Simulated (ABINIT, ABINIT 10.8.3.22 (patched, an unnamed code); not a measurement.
## Converging GW for RbCaH3 (Pm-3m) in ABINIT

Aim: raise bands and screening cutoff together for RbCaH3 (Pm-3m) and follow gap and time.

Method: LDA and many-body steps on it, plane waves, in ABINIT 10.8.3.22 (patched build).

**1. The structure**

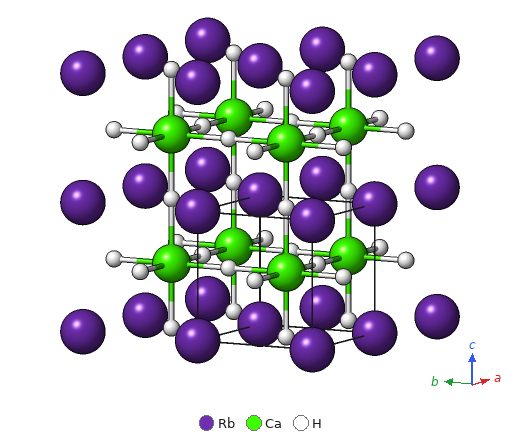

The starting structure, seen from a free direction (rubidium purple, calcium green, hydrogen white). 2×2×2 cells are drawn. Some periodic images of atoms are drawn too.

The cell and positions come from the Crystallography Open Database and are kept as given unless a step says otherwise.

**2. Empty states on the mesh, 2×2×2 mesh, 179 bands**

This step: ABINIT 10.8.3.22 (patched build); DFT, LDA, plane waves, norm-conserving pseudopotentials.

The sums over transitions need many empty states on a uniform mesh; this step solves for them.

Contents of run.abi:

```
acell 3*1.0 Angstrom
rprim 
  4.547000000000 0.000000000000 0.000000000000
  0.000000000000 4.547000000000 0.000000000000
  0.000000000000 0.000000000000 4.547000000000
ntypat 3
znucl 37 20 1
natom 5
typat 1 2 3 3 3
xred 
  0.000000000000 0.000000000000 0.000000000000
  0.500000000000 0.500000000000 0.500000000000
  0.000000000000 0.500000000000 0.500000000000
  0.500000000000 0.000000000000 0.500000000000
  0.500000000000 0.500000000000 0.000000000000
pp_dirpath "pseudos"
pseudos "Rb.upf, Ca.upf, H.upf"
ecut 31
ngkpt 2 2 2
nshiftk 1
shiftk 0 0 0
kptopt 1
chksymbreak 0
iscf -2
irdden 1
istwfk *1
nband 179
nbdbuf 16
tolwfr 1e-09
nstep 60
prtvol 0
indata_prefix "in"
outdata_prefix "out"
tmpdata_prefix "tmp"
```

Run with:

```bash
> abinit run.abi > log
```

Numbers of over 12 decimals in the logs are rounded to 6 here.

What it wrote:

```text
.Version 10.8.3.22 of ABINIT. v10.8.2 released Aug 2026.

 Symmetries : space group Pm -3 m (#221); Bravais cP (primitive cubic)
[... echo of the input left out ...]
== DATASET  1 ==================================================================
-   mpi_nproc: 1, omp_nthreads: -1 (-1 if OMP is not activated)

--- !DatasetInfo
iteration_state: {dtset: 1, }
dimensions: {natom: 5, nkpt: 4, mband: 179, nsppol: 1, nspinor: 1, nspden: 1, mpw: 5248, }
cutoff_energies: {ecut:  31.0, pawecutdg:  -1.0, }
[...]
2.65098    2.65098    2.65129    2.65129    2.65129    2.67827    2.67827    2.67827
   2.73937    2.75375    2.75375    2.75376    2.77345    2.78338    2.78338    2.78351
   2.79191    2.79195    2.83092
 prteigrs : prtvol=0 or 1, do not print more k-points.

== END DATASET(S) ==============================================================
================================================================================

 -outvars: echo values of variables after computation  --------
            nband         179
             nkpt           4
          spgroup         221
 [... the other variables as echoed above ...]

 Calculation completed.
```

Elapsed: 1.9 min, on 1 MPI rank of Arm Neoverse V2, shared host; peak memory 0.14 GiB.

Numbers from this step:

* gap: 2.932 eV
* k of the valence top: 0.5, 0.5, 0
* k of the conduction bottom: 0.5, 0.5, 0
* least direct gap: 2.932 eV
* k points computed: 4
* lowest point of the top converged band, above the valence top: 72.3230 eV

On this mesh the gap is 2.932 eV.

The density comes from a self-consistent run that is not shown.

**3. Screening, 2×2×2 mesh, 30 bands, screening to 62.6 eV**

The RPA dielectric matrix is built and inverted for each q.

This step: RPA screening on LDA, plane waves, norm-conserving pseudopotentials.

Edit run.abi of step 2 so:

```diff
@@ -23,10 +23,11 @@
 chksymbreak 0
-iscf -2
-irdden 1
 istwfk *1
-nband 179
-nbdbuf 16
-tolwfr 1e-09
-nstep 60
-prtvol 0
+occopt 1
+irdwfk 1
+optdriver 3
+nband 30
+ecuteps 2.3
+inclvkb 2
+awtr 1
+symchi 1
 indata_prefix "in"
```

Run with:

```bash
> abinit run.abi > log
```

What it wrote:

```text
.Version 10.8.3.22 of ABINIT. v10.8.2 released Aug 2026.

 Symmetries : space group Pm -3 m (#221); Bravais cP (primitive cubic)
[... echo of the input left out ...]
== DATASET  1 ==================================================================
-   mpi_nproc: 1, omp_nthreads: -1 (-1 if OMP is not activated)

--- !DatasetInfo
iteration_state: {dtset: 1, }
dimensions: {natom: 5, nkpt: 4, mband: 30, nsppol: 1, nspinor: 1, nspden: 1, mpw: 5248, }
cutoff_energies: {ecut:  31.0, pawecutdg:  -1.0, }
electrons: {nelect:   2.20000000E+01, charge:   0.00000000E+00, occopt:   1.00000000E+00, tsmear:   1.00000000E-02, }

 SCREENING: Calculation of the susceptibility and dielectric matrices

 Based on a program developped by R.W. Godby, V. Olevano, G. Onida, and L. Reining.
 Incorporated in ABINIT by V. Olevano, G.-M. Rignanese, and M. Torrent.
.Using double precision arithmetic ; gwpc =  8

[... cell and pseudopotentials left out ...]
--------------------------------------------------------------------------------

 ==== K-mesh for the wavefunctions ====
 Number of points in the irreducible wedge :     4
[... list of points left out ...]
 Together with 48 symmetry operations and time-reversal symmetry
 yields     8 points in the full Brillouin Zone.

 ==== Q-mesh for the screening function ====
 Number of points in the irreducible wedge :     4
[... list of points left out ...]
 Together with 48 symmetry operations and time-reversal symmetry
 yields     8 points in the full Brillouin Zone.

 setmesh: FFT mesh size selected  =    27x   27x   27
          total number of points  =        19683

 vcoul_init : cutoff-mode = AUXILIARY_FUNCTION
 q-points for optical limit:   1
     1)      0.000010    0.000020    0.000030

- screening: taking advantage of time-reversal symmetry
- Maximum band index for partially occupied states nbvw = 11
- Remaining bands to be divided among processors   nbcw = 19
- Number of bands treated by each node ~19

 Number of electrons calculated from density =   22.0000; Expected =   22.0000
 average of density, n =  0.034678
 r_s =    1.9023
 omega_plasma =   17.9631 [eV]

 calculating chi0 at frequencies [eV] :
  1    0.000000E+00    0.000000E+00
  2    0.000000E+00    1.796310E+01

--------------------------------------------------------------------------------
  q-point number  1        q = ( 0.000000, 0.000000, 0.000000) [r.l.u.]
--------------------------------------------------------------------------------
[... chi0 elements left out ...]
 For q-point:  0.000010 0.000020 0.000030
  dielectric constant =   3.7865
  dielectric constant without local fields =   4.2493

  Average fulfillment of the sum rule on Im[epsilon] for q-point    1 :     37.16  [%]
[... wings left out ...]
  q-point number  2        q = ( 0.500000, 0.000000, 0.000000) [r.l.u.]
--------------------------------------------------------------------------------
[... chi0 elements left out ...]
  Average fulfillment of the sum rule on Im[epsilon] for q-point    2 :     52.94  [%]

 [... 2 further q-points ...]
```

The job ended after 4.4 s (1 MPI rank; peak memory 0.16 GiB).

This step gave:

- ε∞ with local fields, on this mesh, along the program's q direction: 3.787
- the same without local fields: 4.249
- plasma frequency: 17.96 eV
- plane waves in the screening matrix: 93

Local fields lower ε∞ by 11 %. On a Γ-centred mesh this coarse the value itself is usually too large, while a short band sum pulls it down.

**4. 30 bands, 62.6 eV**

The self-energy is evaluated for the states that the input lists, and the levels follow from it, in one-shot runs by the linearised quasiparticle equation.

This step: G0W0 on LDA, plane waves, norm-conserving pseudopotentials.

Edit run.abi of step 3 so:

```diff
@@ -26,8 +26,17 @@
 irdwfk 1
-optdriver 3
+optdriver 4
 nband 30
+gwcalctyp 0
+ecutsigx 31
+symsigma 1
+nkptgw 2
+kptgw 
+  0.5000000000 0.5000000000 0.0000000000
+  0.0000000000 0.0000000000 0.0000000000
+bdgw 
+  10 14
+  10 14
 ecuteps 2.3
-inclvkb 2
-awtr 1
-symchi 1
+irdscr 1
+ppmodel 1
 indata_prefix "in"
```

Run with:

```bash
> abinit run.abi > log
```

What it wrote:

```text
.Version 10.8.3.22 of ABINIT. v10.8.2 released Aug 2026.

 Symmetries : space group Pm -3 m (#221); Bravais cP (primitive cubic)
[... echo of the input left out ...]
== DATASET  1 ==================================================================
-   mpi_nproc: 1, omp_nthreads: -1 (-1 if OMP is not activated)

--- !DatasetInfo
iteration_state: {dtset: 1, }
dimensions: {natom: 5, nkpt: 4, mband: 30, nsppol: 1, nspinor: 1, nspden: 1, mpw: 5248, }
cutoff_energies: {ecut:  31.0, pawecutdg:  -1.0, }
electrons: {nelect:   2.20000000E+01, charge:   0.00000000E+00, occopt:   1.00000000E+00, tsmear:   1.00000000E-02, }

 SIGMA: Calculation of the GW corrections

 Based on a program developped by R.W. Godby, V. Olevano, G. Onida, and L. Reining.
 Incorporated in ABINIT by V. Olevano, G.-M. Rignanese, and M. Torrent.
.Using double precision arithmetic ; gwpc =  8

[... cell and pseudopotentials left out ...]
--------------------------------------------------------------------------------

 ==== K-mesh for the wavefunctions ====
 Number of points in the irreducible wedge :     4
[... list of points left out ...]
 Together with 48 symmetry operations and time-reversal symmetry
 yields     8 points in the full Brillouin Zone.

 ==== Q-mesh for screening function ====
 Number of points in the irreducible wedge :     4
[... list of points left out ...]
 Together with 48 symmetry operations and time-reversal symmetry
 yields     8 points in the full Brillouin Zone.

 vcoul_init : cutoff-mode = AUXILIARY_FUNCTION
 q-points for optical limit:   1
     1)      0.000010    0.000020    0.000030
 setmesh: FFT mesh size selected  =    45x   45x   45
          total number of points  =        91125

 Number of electrons calculated from density =   22.0000; Expected =   22.0000
 average of density, n =  0.034678
 r_s =    1.9023
 omega_plasma =   17.9631 [eV]

 === KS Band Gaps ===
  >>>> For spin  1
   Minimum direct gap =   2.9320 [eV], located at k-point      :   0.5000  0.5000  0.0000
   Fundamental gap    =   2.9320 [eV], Top of valence bands at :   0.5000  0.5000  0.0000
                                       Bottom of conduction at :   0.5000  0.5000  0.0000
 SIGMA fundamental parameters:
 PLASMON POLE MODEL  1
 number of plane-waves for SigmaX                 5185
 number of plane-waves for SigmaC and W             93
 number of plane-waves for wavefunctions          5185
 number of bands                                    30
 number of independent spin polarizations            1
 number of spinorial components                      1
 number of k-points in IBZ                           4
 number of q-points in IBZ                           4
 number of symmetry operations                      48
 number of k-points in BZ                            8
 number of q-points in BZ                            8
 number of frequencies for dSigma/dE                 9
 frequency step for dSigma/dE [eV]                0.25
 number of omega for Sigma on real axis              0
 max omega for Sigma on real axis  [eV]           0.00
 zcut for avoiding poles [eV]                     0.10

 EPSILON^-1 parameters (SCR file):
 dimension of the eps^-1 matrix on file             93
 dimension of the eps^-1 matrix used                93
 number of plane-waves for wavefunctions          5185
 number of bands                                    30
 number of q-points in IBZ                           4
 number of frequencies                               2
 number of real frequencies                          1
 number of imag frequencies                          1

 matrix elements of self-energy operator (all in [eV])

 Perturbative Calculation

--- !SelfEnergy_ee
iteration_state: {dtset: 1, }
kpoint     : [   0.500,    0.500,    0.000, ]
spin       : 1
KS_gap     :    2.932
QP_gap     :    5.356
Delta_QP_KS:    2.424
data: !SigmaeeData |
     Band     E0 <VxcDFT>   SigX SigC(E0)      Z dSigC/dE  Sig(E)    E-E0       E
       10  -0.178 -10.559 -14.030   2.701   0.784  -0.275 -11.163  -0.604  -0.781
       11  -0.178 -10.559 -14.030   2.701   0.784  -0.275 -11.163  -0.604  -0.781
       12   2.754  -8.603  -3.729  -2.681   0.830  -0.205  -6.783   1.820   4.574
       13   4.654 -11.039  -4.859  -3.062   0.813  -0.231  -8.506   2.533   7.187
       14   4.654 -11.039  -4.859  -3.062   0.813  -0.231  -8.506   2.533   7.187

--- !SelfEnergy_ee
iteration_state: {dtset: 1, }
kpoint     : [   0.000,    0.000,    0.000, ]
spin       : 1
KS_gap     :    6.262
QP_gap     :    9.596
Delta_QP_KS:    3.335
data: !SigmaeeData |
     Band     E0 <VxcDFT>   SigX SigC(E0)      Z dSigC/dE  Sig(E)    E-E0       E
       10  -0.543 -10.628 -13.684   2.591   0.779  -0.283 -10.990  -0.363  -0.906
       11  -0.543 -10.628 -13.684   2.591   0.779  -0.283 -10.990  -0.363  -0.906
       12   5.719 -13.158  -5.920  -3.482   0.791  -0.264 -10.186   2.972   8.691
       13   5.719 -13.158  -5.920  -3.482   0.791  -0.264 -10.186   2.972   8.691
       14   5.719 -13.158  -5.920  -3.482   0.791  -0.264 -10.186   2.972   8.691

== END DATASET(S) ==============================================================
================================================================================

 -outvars: echo values of variables after computation  --------
           etotal      0.0000000000E+00
            nband          30
             nkpt           4
          spgroup         221
 [... the other variables as echoed above ...]

 Calculation completed.
```

The job ended after 3.5 s (1 MPI rank; peak memory 0.19 GiB).

Numbers from this step:

* G0W0 gap on the points computed: 5.355 eV
* starting gap on the mesh: 2.932 eV
* k of the valence top: 0.5, 0.5, 0
* k of the conduction bottom: 0.5, 0.5, 0
* Z at the valence top: 0.784
* Z at the conduction bottom: 0.83
* least direct G0W0 gap on the computed points: 5.355 eV

The gap on the mesh goes from 2.93 eV to 5.35 eV, a correction of +2.42 eV.

**5. Screening, 2×2×2 mesh, 73 bands, screening to 114.3 eV**

This step: RPA screening on LDA, plane waves, norm-conserving pseudopotentials.

Edit run.abi of step 4 so:

```diff
@@ -26,17 +26,8 @@
 irdwfk 1
-optdriver 4
-nband 30
-gwcalctyp 0
-ecutsigx 31
-symsigma 1
-nkptgw 2
-kptgw 
-  0.5000000000 0.5000000000 0.0000000000
-  0.0000000000 0.0000000000 0.0000000000
-bdgw 
-  10 14
-  10 14
-ecuteps 2.3
-irdscr 1
-ppmodel 1
+optdriver 3
+nband 73
+ecuteps 4.2
+inclvkb 2
+awtr 1
+symchi 1
 indata_prefix "in"
```

Run with:

```bash
> abinit run.abi > log
```

What it wrote:

```text
.Version 10.8.3.22 of ABINIT. v10.8.2 released Aug 2026.

 Symmetries : space group Pm -3 m (#221); Bravais cP (primitive cubic)
[... echo of the input left out ...]
== DATASET  1 ==================================================================
-   mpi_nproc: 1, omp_nthreads: -1 (-1 if OMP is not activated)

--- !DatasetInfo
iteration_state: {dtset: 1, }
dimensions: {natom: 5, nkpt: 4, mband: 73, nsppol: 1, nspinor: 1, nspden: 1, mpw: 5248, }
cutoff_energies: {ecut:  31.0, pawecutdg:  -1.0, }
electrons: {nelect:   2.20000000E+01, charge:   0.00000000E+00, occopt:   1.00000000E+00, tsmear:   1.00000000E-02, }

 SCREENING: Calculation of the susceptibility and dielectric matrices

 Based on a program developped by R.W. Godby, V. Olevano, G. Onida, and L. Reining.
 Incorporated in ABINIT by V. Olevano, G.-M. Rignanese, and M. Torrent.
.Using double precision arithmetic ; gwpc =  8

[... cell and pseudopotentials left out ...]
--------------------------------------------------------------------------------

 ==== K-mesh for the wavefunctions ====
 Number of points in the irreducible wedge :     4
[... list of points left out ...]
 Together with 48 symmetry operations and time-reversal symmetry
 yields     8 points in the full Brillouin Zone.

 ==== Q-mesh for the screening function ====
 Number of points in the irreducible wedge :     4
[... list of points left out ...]
 Together with 48 symmetry operations and time-reversal symmetry
 yields     8 points in the full Brillouin Zone.

 setmesh: FFT mesh size selected  =    30x   30x   30
          total number of points  =        27000

 vcoul_init : cutoff-mode = AUXILIARY_FUNCTION
 q-points for optical limit:   1
     1)      0.000010    0.000020    0.000030

- screening: taking advantage of time-reversal symmetry
- Maximum band index for partially occupied states nbvw = 11
- Remaining bands to be divided among processors   nbcw = 62
- Number of bands treated by each node ~62

 Number of electrons calculated from density =   22.0000; Expected =   22.0000
 average of density, n =  0.034678
 r_s =    1.9023
 omega_plasma =   17.9631 [eV]

 calculating chi0 at frequencies [eV] :
  1    0.000000E+00    0.000000E+00
  2    0.000000E+00    1.796310E+01

--------------------------------------------------------------------------------
  q-point number  1        q = ( 0.000000, 0.000000, 0.000000) [r.l.u.]
--------------------------------------------------------------------------------
[... chi0 elements left out ...]
 For q-point:  0.000010 0.000020 0.000030
  dielectric constant =   3.8036
  dielectric constant without local fields =   4.2891

  Average fulfillment of the sum rule on Im[epsilon] for q-point    1 :     64.83  [%]
[... wings left out ...]
  q-point number  2        q = ( 0.500000, 0.000000, 0.000000) [r.l.u.]
--------------------------------------------------------------------------------
[... chi0 elements left out ...]
  Average fulfillment of the sum rule on Im[epsilon] for q-point    2 :     72.84  [%]

 [... 2 further q-points ...]
```

The job ended after 11 s (1 MPI rank; peak memory 0.24 GiB).

Numbers from this step:

```yaml
eps_infinity_with_local_fields_on_this_mesh_along_the_program_s_q_direction: 3.804
the_same_without_local_fields: 4.289
plasma_frequency: 17.96 eV
plane_waves_in_the_screening_matrix: 251
```

(Part 1 of 2 ends here.)

[Paths, hosts, dates, memory and timing lines, banners, echoed tables and standing remarks are left out of the program output.]

[Logs are printed without paths, hosts, clocks, repeated set-up lines and the standing remarks that a program may print on its own settings, such as how far it seeks lower states.]

[Runs of the session that timed out or met a known fault of the program may be left out.]

[Hosts, paths, dates, database ids (printed as entryN), source tags and the programs' standing remarks are cut or masked in the printed files.]

[G0W0 gaps are taken among the corrected bands and points alone; a level outside them can change the order at an edge.]

[Where the unnamed code stands beside ABINIT at settings called matched, ABINIT's density can come from a denser mesh and the files from another edition; pairs whose starting gaps differed by over 0.03 eV were left out, so agreement reads better than it is.]
